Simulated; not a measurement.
# BaZrO₃: electron bands

BaZrO₃, cubic, space group Pm3̄m (No. 221); a = 4.191 Å. The bands below were calculated with the PBE functional (a plane-wave cutoff of 420 eV and 5 × 5 × 5 k-points). Dots are the computed points. Zero is the top of the valence band.

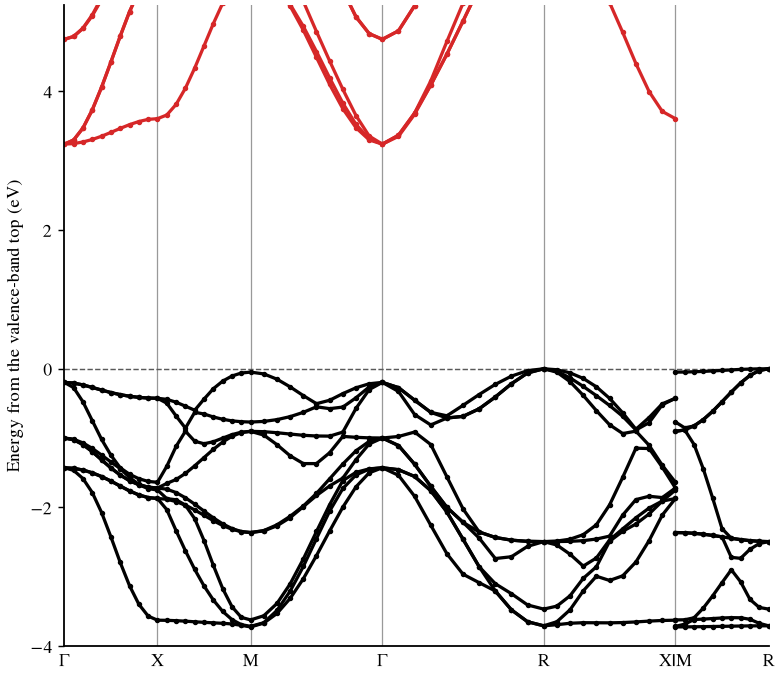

Along this path the valence-band top lies at R and the conduction-band bottom at Γ. The gap between them is 3.24 eV and indirect; the smallest vertical gap is 3.43 eV, at Γ. The uppermost set of filled bands, nine in number, spans 3.7 eV on these lines. Gaps from PBE tend to fall short of measured ones, often by a third or more. Spin–orbit coupling isn't included.

| point | highest filled (eV) | lowest empty (eV) | difference (eV) |
| --- | --- | --- | --- |
| Γ | −0.20 | 3.24 | 3.43 |
| X | −0.43 | 3.61 | 4.03 |
| M | −0.05 | 5.71 | 5.76 |
| R | 0.00 | 6.07 | 6.07 |

Some of these levels lie outside the frame of the plot.

Cost of the run (SCF and bands, PBE, BaZrO3, 5 atoms, k-mesh 5×5×5, cutoff 420 eV): 6.5 s of wall time on 4 threads of AMD EPYC 9R45 (Zen 5), shared host.
